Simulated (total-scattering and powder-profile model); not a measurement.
# A simulated diffractometer scan of TiZn₂O₄

TiZn₂O₄ (space group P4₁22, No. 91), with a = 6.076 Å and c = 8.516 Å (computed by DFT). The scan is simulated, not measured: kinematic lines for Cu Kα₁ and Kα₂ radiation, an instrument's peak width, crystallites of 40 nm and a microstrain of 0.1 %, a background and counting noise; each point is the mean of three steps.

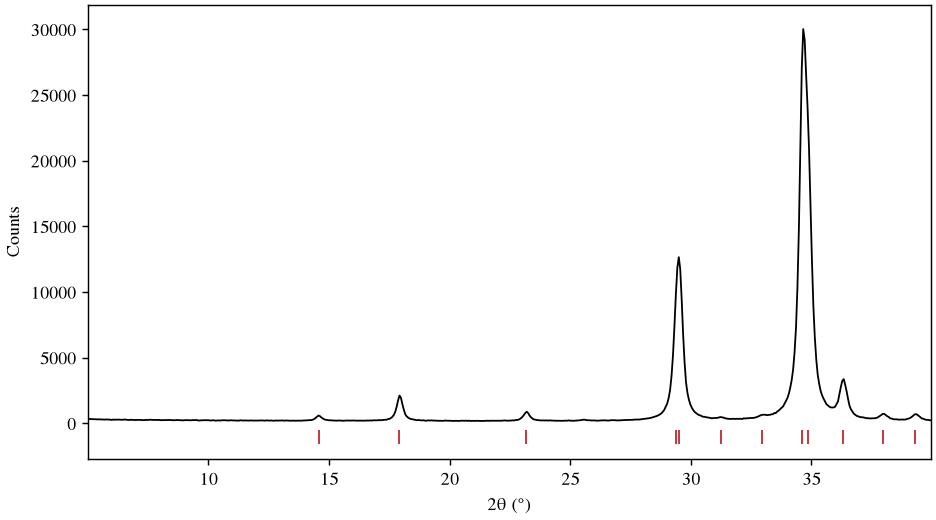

The ticks mark the lines that reach 0.4 % of the strongest. Of the six that reach 3 % of the strongest, four form maxima of their own and two merge with neighbours. The highest peak, at 34.68°, is made mainly by two lines that merge: (211) and (103). Kα₂ sets a second peak of half the height beside each line, 0.09° higher for (202) at 36.3°, where a line is 0.33° wide, so that the two merge.
